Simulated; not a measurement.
Single-point calculation, with input and output: ZnSe

The run: single-point calculation of ZnSe (F-43m, 2 atoms in the cell). Method and program: DFT PBEsol, scalar-relativistic, plane waves, PAW, no spin polarisation.

The structure derives from a Materials Project entry. It belongs to a series of runs on one base structure; here: band edges sought over the zone. Figures and captions count atoms from 1; the log counts them from 0 in places.

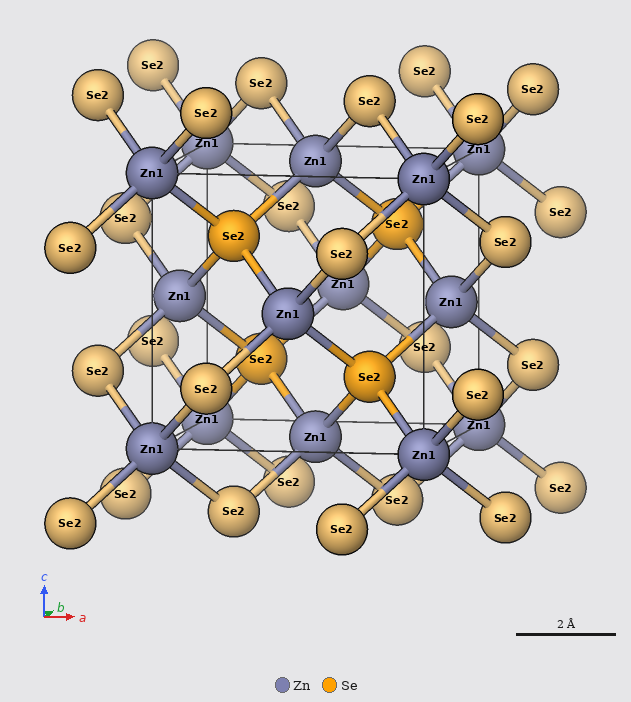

Figure 1. The structure (ball-and-stick view of the cell 4 times as large as that of the calculation, set on its symmetry axes, seen slightly off an axis; neighbours outside the cell are drawn fainter; atoms are numbered from 1 in the order of the input). Near neighbours in the crystal (not all of them lie inside the picture): Zn has 4 Se at 2.44 Å; Se has 4 Zn at 2.44 Å.

**Input file**
```yaml
crystal:
  lattice:
    - [0.0, 2.8166236825, 2.8166236825]
    - [2.8166236825, 0.0, 2.8166236825]
    - [2.8166236825, 2.8166236825, 0.0]
  atoms:
    - { symbol: Zn, position: [0.0, 0.0, 0.0] }
    - { symbol: Se, position: [0.25, 0.25, 0.25] }
basis:
  ecutwfc: 420
  xc_grid: 2
kpoints:
  mp_grid: { grid: [8, 8, 8] }
  band_path: { path: [VBM, CBM], npoints: 2 }
hamiltonian:
  xc: pbesol
scf:
  occupations: { method: gaussian, width: 0.01 }
output:
  forces: true
  stress: true
  eigenvalues: true
```

Launched with:
```bash
dft run input.yaml --threads 4 --pin off --max-ram 8192MiB --backend cpu --events-out ev --progress --plain --runs-dir out
```

**Output**
```
Engine: dft, x86_64-unknown-linux-gnu
Pseudopotentials: kind: paw
Pseudopotential: Zn, paw, valence charge 12, recommended cutoff 420 eV (normal), Zn.paw
Pseudopotential: Se, paw, valence charge 16, recommended cutoff 420 eV (normal), Se.paw
Functional definition: PBEsol
  exchange = pbesol_x
  correlation = pbesol_c
Crystal: 2 atoms, lattice volume = 44.691 Å³
Basis set: ecut = 420 eV, 893 PW (Γ), exchange–correlation on 54×54×54 points (8 copies of the dense FFT grid, shifted against one another)
Bands: 18, of which v1, the nominal top of the filled ones, is band 14 counted from 1 (13 counted from 0)
Symmetry: 24 space group operations
Space group: F-43m (ITA 216), of the structure as read, at distance tolerance 3.5e-5 Å
k-points: 29 of 512 (time reversal used)
Non-local potential: Zn, projectors of the file, l = 0: 2, l = 1: 2, l = 2: 3, l = 3: 1
Non-local potential: Se, projectors of the file, l = 0: 2, l = 1: 2, l = 2: 3, l = 3: 1
PAW form: soft (Blöchl's): semilocal exchange-correlation on the pseudo side does not see the compensation charge
PAW frozen core: Zn, regenerated for the run's functional, and the local potential with it (the file was generated under x = pbe(κ = 0.804, μ = 0.2195149727645171), c = pbe(β = 0.06672455060314922))
PAW frozen core: Se, regenerated for the run's functional, and the local potential with it (the file was generated under x = pbe(κ = 0.804, μ = 0.2195149727645171), c = pbe(β = 0.06672455060314922))
PAW one-centre angular grid: Zn, 590 points (default); XC on 64 Gauss nodes
PAW one-centre angular grid: Se, 590 points (default); XC on 64 Gauss nodes
Initial density: superposition of atomic densities (neutral atoms: chi_scale 0, normalization atom), corrected by the library's trained network
Initial wavefunctions: pseudopotential atomic-orbital guess
Functional: x = pbesol(κ = 0.804, μ = 0.12345679012345678), c = pbesol(β = 0.046)
SCF iter   1: F=—  HF=-8706.456921 eV  |F-HF|=—  |Δ(HF+E_count)|=         —  Δρ=3.94e-3  dr2=6.75e-3  ethr=1.77e-3  ⟨swp⟩=5.9  Hψ=2721  notcnv=0
preconditioner: auto → none  [insulator: Δε(μ)=1.209 eV  Ē_g=11.904 eV  σ=0.010 eV  W_gap=1.00  n_scr=14 (ndim 8)  ℏωp=23.6 eV  f_vac=0.112  D(μ)=0.00/eV (n_scr^D=0)  ε∞_Penn≈4.9]
SCF iter   2: F=—  HF=-8706.454556 eV  |F-HF|=—  |Δ(HF+E_count)|=   2.36e-3  Δρ=9.89e-4  dr2=2.69e-4  ethr=2.41e-5  ⟨swp⟩=2.1  Hψ=1126  notcnv=0
SCF iter   3: F=—  HF=-8706.454506 eV  |F-HF|=—  |Δ(HF+E_count)|=   4.99e-5  Δρ=8.10e-4  dr2=1.67e-4  ethr=9.59e-7  ⟨swp⟩=2.0  Hψ=871  notcnv=0
SCF iter   4: F=—  HF=-8706.454484 eV  |F-HF|=—  |Δ(HF+E_count)|=   2.25e-5  Δρ=2.64e-4  dr2=1.95e-5  ethr=5.96e-7  ⟨swp⟩=2.0  Hψ=699  notcnv=0
SCF iter   5: F=—  HF=-8706.454488 eV  |F-HF|=—  |Δ(HF+E_count)|=   3.84e-6  Δρ=5.96e-5  dr2=9.61e-7  ethr=6.97e-8  ⟨swp⟩=2.1  Hψ=613  notcnv=0
SCF iter   6: F=-8706.454488 eV  HF=-8706.454488 eV  |F-HF|=2.09e-8  |Δ(HF+E_count)|=   6.62e-7  Δρ=8.14e-6  dr2=1.89e-8  ethr=3.57e-10  ⟨swp⟩=3.4  Hψ=2138  notcnv=0
SCF 1 converged in 6 iterations: F = -8706.454488 eV  dr2 = 1.89e-8
  greatest PAW one-centre occupation: 1.000 electrons in one spin orbital (limit 2), on the Se atom at site 1 (counted from 0), in its partial waves of l = 2
NSCF: frozen V_eff on 16 k-points
NSCF: frozen V_eff on 16 k-points
NSCF: frozen V_eff on 9 k-points
NSCF: frozen V_eff on 2 k-points
NSCF: frozen V_eff on 2 k-points
NSCF: frozen V_eff on 2 k-points
NSCF: frozen V_eff on 2 k-points
NSCF: frozen V_eff on 2 k-points
NSCF: frozen V_eff on 2 k-points
NSCF: frozen V_eff on 3 k-points
SCF converged after 6 iterations
Free energy (F): -8706.454488 eV
Harris-Foulkes:  -8706.454488 eV  (|F-HF|=2.09e-8)
Internal energy: -8706.454488 eV  (E = F + TS)
E sigma→0 (E₀):  -8706.454488 eV
Fermi energy:    7.519084 eV
--- Per-component energies (eV) ---
  E_band       = -380.518736
  E_kinetic    = 250.422337
  E_local      = -4367.178634  (includes V_loc(G=0)·N_el)
  E_nonlocal   = 22.592459
  E_hartree    = 2021.341336
  E_xc         = -239.173009
  E_vxc        = -150.838019  (∫ρ·V_xc dr)
  E_paw        = -3658.728171  (= ΣΔE_a)
  E_vpaw       = -178.200134  (= ΣTr[D̂ρ^β])
  E_aug_tail   = -0.000929  (compensation charges beyond the density's cutoff)
  E_ewald      = -2737.535683
  E_core_change = 1.805805  (= ΣΔE_core)
  E_smearing   = -0.000000  (= −TS)
  E_closure    = -0.000000  (closes the sum)
  Σ components = -8706.454488   (vs F -8706.454488, Δ=0.00e0)
--- Forces (eV/Å), atoms counted from 1 ---
  atom   1  Zn     0.00000000    -0.00000000     0.00000000
  atom   2  Se    -0.00000000     0.00000000     0.00000000
  max |Σ_I F_I| component: 1.67e-16 eV/Å
--- Stress (GPa, compression-positive) ---
        0.008060      -0.000000      -0.000000
       -0.000000       0.008060       0.000000
       -0.000000       0.000000       0.008060
  P = ⅓ Tr σ = 0.0081 GPa (0.081 kbar)
--- Band table (eV; the first three rows and the last of 29) ---
  k-point 0: bands = ["-40.0500", "-40.0500", "-40.0500", "-40.0452", "-40.0452", "-6.5079", "0.2755", "0.2755", "0.2755", "0.6640", "0.6640", "6.8994", "6.8994", "6.8994", "8.1386", "12.6384", "12.6384", "12.6384"]
  k-point 1: bands = ["-40.0500", "-40.0500", "-40.0500", "-40.0451", "-40.0451", "-6.4028", "0.2802", "0.2921", "0.2921", "0.6625", "0.6625", "5.5396", "6.7406", "6.7406", "9.1473", "12.5733", "12.8999", "12.8999"]
  k-point 2: bands = ["-40.0499", "-40.0499", "-40.0499", "-40.0451", "-40.0451", "-6.1293", "0.3285", "0.3285", "0.3308", "0.6639", "0.6639", "3.7710", "6.4027", "6.4027", "9.6008", "13.2826", "13.2826", "13.4100"]
  k-point 28: bands = ["-40.0499", "-40.0498", "-40.0496", "-40.0452", "-40.0450", "-5.3928", "0.3913", "0.4929", "0.6257", "0.6324", "0.9793", "2.0940", "4.0286", "4.1118", "12.2614", "12.5029", "13.8082", "14.4833"]
```

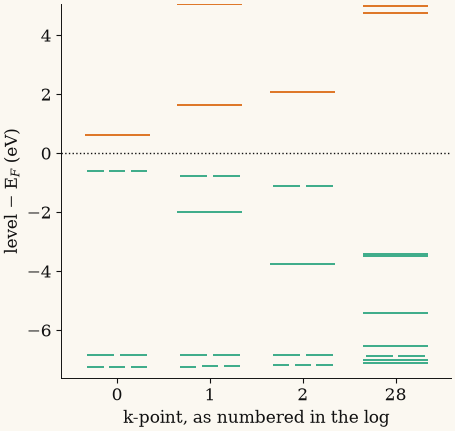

Figure 2. Kohn–Sham levels near the Fermi level (dotted) at the few k-points that the log prints; levels within 0.02 eV of each other stand side by side. Among these points the highest filled and lowest empty levels are 1.24 eV apart, which is the gap on the mesh.

**Key numbers**

```json
{"quantity": "outcome", "value": "converged"}
{"quantity": "space group (tolerance 0.01 Å)", "value": "F-43m (216)"}
{"quantity": "electrons treated", "value": "28"}
{"quantity": "free energy", "value": "−8706.4545 eV"}
{"quantity": "Fermi energy", "value": "7.519 eV"}
{"quantity": "gap on the k-point mesh", "value": "1.24 eV"}
{"quantity": "gap on the band path", "value": "1.24 eV"}
{"quantity": "pressure", "value": "0.01 GPa"}
{"quantity": "largest force (length of the vector)", "value": "under 0.001 eV/Å"}
{"quantity": "hardware", "value": "4 threads of AMD EPYC (Zen 5), 32 GiB of memory available, shared host"}
{"quantity": "wall time", "value": "0.66 s (CPU time 1.7 s)"}
{"quantity": "peak memory", "value": "0.39 GiB"}
```
